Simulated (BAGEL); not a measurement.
# CH3Cl (SMILES CCl): B3LYP/6-31G(d) (density fitting with qzvpp-jkfit, spherical functions)

What is the energy change on altering one bond length of CH3Cl at B3LYP/6-31G* (density fitting with qzvpp-jkfit, spherical functions)? 

The calculation is run with BAGEL 1.2.2.

16 further runs of the same task are left out: 1 that didn't finish, 15 set aside as unsound or not needed.

**Experimental background.**

From NIST CCCBDB, for the gas: dipole moment 1.87 D.

The results are compared with them further down.

## 1. The molecule

CH3Cl: 5 atoms, total charge 0, spin state singlet. As SMILES, `CCl`. The coordinates come from a PBE0-D4/def2-TZVP relaxation.

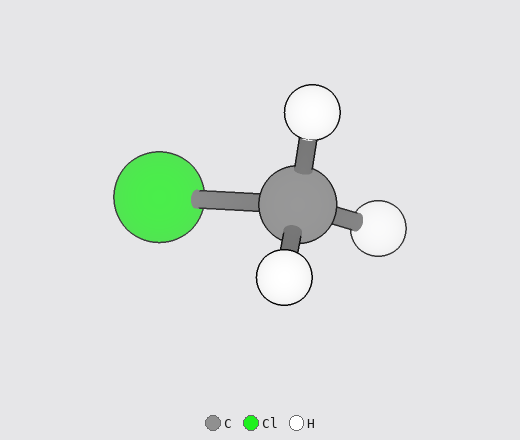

Viewed from a chosen angle; carbon grey, chlorine green, hydrogen white.

## 2. A single-point energy at B3LYP/6-31G(d) (density fitting with qzvpp-jkfit, spherical functions)

The input, input.json:

```json
{ "bagel": [

{
  "title": "molecule",
  "basis": "6-31gs.json",
  "df_basis": "qzvpp-jkfit",
  "angstrom": "true",
  "geometry": [
    { "atom": "C", "xyz": [      -0.120900,       0.010000,       0.051300 ] },
    { "atom": "Cl", "xyz": [       1.469400,      -0.290800,      -0.672500 ] },
    { "atom": "H", "xyz": [      -0.284800,      -0.715400,       0.844700 ] },
    { "atom": "H", "xyz": [      -0.880000,      -0.097100,      -0.720100 ] },
    { "atom": "H", "xyz": [      -0.133800,       1.019700,       0.455100 ] }
  ]
},

{ "title": "ks", "xc_func": "b3lyp", "charge": 0 },

{ "title": "print", "file": "orbitals.molden", "orbitals": "true" }

]}
```

The basis set 6-31G* is read from a file made from the Basis Set Exchange's data (not shown).

Launch:

```
$ BAGEL_NUM_THREADS=1 BAGEL input.json > input.out
```

The log of the run:

```text
* using 1 threads per process

  ===============================================================
  ===============================================================

  *** Geometry ***

  { "atom" : "C", "xyz" : [     -0.228468,      0.018897,      0.096943 ] },
  { "atom" : "Cl", "xyz" : [      2.776764,     -0.549532,     -1.270841 ] },
  { "atom" : "H", "xyz" : [     -0.538194,     -1.351910,      1.596252 ] },
  { "atom" : "H", "xyz" : [     -1.662959,     -0.183492,     -1.360792 ] },
  { "atom" : "H", "xyz" : [     -0.252845,      1.926954,      0.860014 ] },

  Number of auxiliary basis functions:      257

  Since a DF basis is specified, we compute 2- and 3-index integrals:
    o Being stored without compression. Storage requirement is 0.003 GB

  Number of basis functions:       38
  Number of electrons      :       26

    * METHOD: MOLECULE                             0.04

  *** Kohn-Sham DFT ***

    * Removing 7370 points whose weight is below 1.00e-10
    * Grid points: 67160

  === Nuclear Repulsion ===
    51.5382871537

       - DIIS with orbital gradients will be used.

  === KS iteration (b3lyp / 6-31gs.json) ===
      0       -474.82311475          0.16418464           0.08
      1       -478.40591963          0.22218966           0.06
      2       -474.39735642          0.15507371           0.06
      3       -486.98859855          0.16866526           0.06
      4       -492.04073988          0.14160341           0.06
      5       -496.55164835          0.11753494           0.06
      6       -494.58367484          0.13629773           0.06
      7       -496.37142658          0.11214299           0.06
      8       -497.50209659          0.15626595           0.06
      9       -499.65332711          0.04800123           0.06
     10       -500.09269914          0.00920813           0.06
     11       -500.10069090          0.00446228           0.06
     12       -500.10398754          0.00061657           0.06
     13       -500.10407831          0.00009310           0.06
     14       -500.10407938          0.00002052           0.06
     15       -500.10407949          0.00000261           0.06
     16       -500.10407949          0.00000073           0.06
     17       -500.10407949          0.00000019           0.06
     18       -500.10407949          0.00000007           0.06
     19       -500.10407949          0.00000001           0.06
     20       -500.10407949          0.00000000           0.06
    * SCF iteration converged.

    * Permanent dipole moment:
           (    0.709567,    -0.134233,    -0.322942) a.u.

    * METHOD: KS                                   1.35

    * METHOD: PRINT                                0.00

  ===============================================================
```

Wall time 1.5 s (1 thread of Arm Neoverse V2, shared host); peak memory 0.15 GiB.

## 3. The distorted shape at the same level

The input, calc.json:

```json
{ "bagel": [

{
  "title": "molecule",
  "basis": "6-31gs.json",
  "df_basis": "qzvpp-jkfit",
  "angstrom": true,
  "geometry": [
    { "atom": "C", "xyz": [      -0.038947,       0.372715,      -0.345416 ] },
    { "atom": "Cl", "xyz": [       1.551353,       0.071915,      -1.069216 ] },
    { "atom": "H", "xyz": [      -0.284800,      -0.715400,       0.844700 ] },
    { "atom": "H", "xyz": [      -0.798047,       0.265615,      -1.116816 ] },
    { "atom": "H", "xyz": [      -0.051847,       1.382415,       0.058384 ] }
  ]
},

{
  "title": "ks",
  "xc_func": "b3lyp"
},

{
  "title": "print",
  "file": "orbitals.molden",
  "orbitals": true
}

]}
```

The basis set 6-31G* is read from a file made from the Basis Set Exchange's data (not shown).

Launch:

```
$ BAGEL_NUM_THREADS=1 BAGEL calc.json > calc.out
```

The log of the run:

```text
* using 1 threads per process

  ===============================================================
  ===============================================================

  *** Geometry ***

  { "atom" : "C", "xyz" : [     -0.073599,      0.704329,     -0.652742 ] },
  { "atom" : "Cl", "xyz" : [      2.931632,      0.135900,     -2.020525 ] },
  { "atom" : "H", "xyz" : [     -0.538194,     -1.351910,      1.596252 ] },
  { "atom" : "H", "xyz" : [     -1.508090,      0.501940,     -2.110476 ] },
  { "atom" : "H", "xyz" : [     -0.097977,      2.612386,      0.110330 ] },

  Number of auxiliary basis functions:      257

  Since a DF basis is specified, we compute 2- and 3-index integrals:
    o Being stored without compression. Storage requirement is 0.003 GB

  Number of basis functions:       38
  Number of electrons      :       26

    * METHOD: MOLECULE                             0.04

  *** Kohn-Sham DFT ***

    * Removing 6778 points whose weight is below 1.00e-10
    * Grid points: 67752

  === Nuclear Repulsion ===
    49.8780943074

       - DIIS with orbital gradients will be used.

  === KS iteration (b3lyp / 6-31gs.json) ===
      0       -475.18178183          0.15184081           0.08
      1       -479.49274317          0.21445372           0.07
      2       -474.99533244          0.15233149           0.06
      3       -487.57978820          0.16712317           0.06
      4       -492.33623944          0.13761890           0.06
      5       -494.88403826          0.12889565           0.06
      6       -494.10852108          0.13238539           0.06
      7       -499.15637803          0.07526610           0.06
      8       -498.92684978          0.08160021           0.06
      9       -500.02818786          0.00296162           0.06
     10       -500.02916197          0.00154744           0.06
     11       -500.02950490          0.00014955           0.06
     12       -500.02950865          0.00004029           0.06
     13       -500.02950884          0.00002491           0.06
     14       -500.02950896          0.00000273           0.06
     15       -500.02950896          0.00000112           0.06
     16       -500.02950896          0.00000043           0.06
     17       -500.02950896          0.00000005           0.06
     18       -500.02950896          0.00000001           0.06
    * SCF iteration converged.

    * Permanent dipole moment:
           (    0.586584,    -0.244844,    -0.139745) a.u.

    * METHOD: KS                                   1.27

    * METHOD: PRINT                                0.00

  ===============================================================
```

Wall time 1.4 s (1 thread of Arm Neoverse V2, shared host); peak memory 0.16 GiB.

## 4. Results

At B3LYP/6-31G* (density fitting with qzvpp-jkfit, spherical functions):

| quantity | value |
| --- | --- |
| first shape: total energy | -500.10408 Eh |
| first shape: dipole moment | 2.01 D |
| first shape: HOMO energy | -8.05 eV |
| first shape: LUMO energy | 0.98 eV |
| first shape: HOMO–LUMO gap | 9.03 eV |
| distorted shape: total energy | -500.02951 Eh |
| distorted shape: dipole moment | 1.65 D |
| distorted shape: HOMO energy | -7.83 eV |
| distorted shape: LUMO energy | -0.69 eV |
| distorted shape: HOMO–LUMO gap | 7.14 eV |
| energy change with the C1–H3 bond stretched from 1.087 to 1.631 Å | 2.029 eV |

In words: With the C1–H3 bond stretched from 1.087 to 1.631 Å the energy rises by 2.03 eV (196 kJ/mol). The first shape isn't relaxed at this level, so the change isn't measured from a minimum. Experiment gives 1.87 D for the dipole moment (NIST CCCBDB), so the computed value is 0.14 D (8 %) too high.
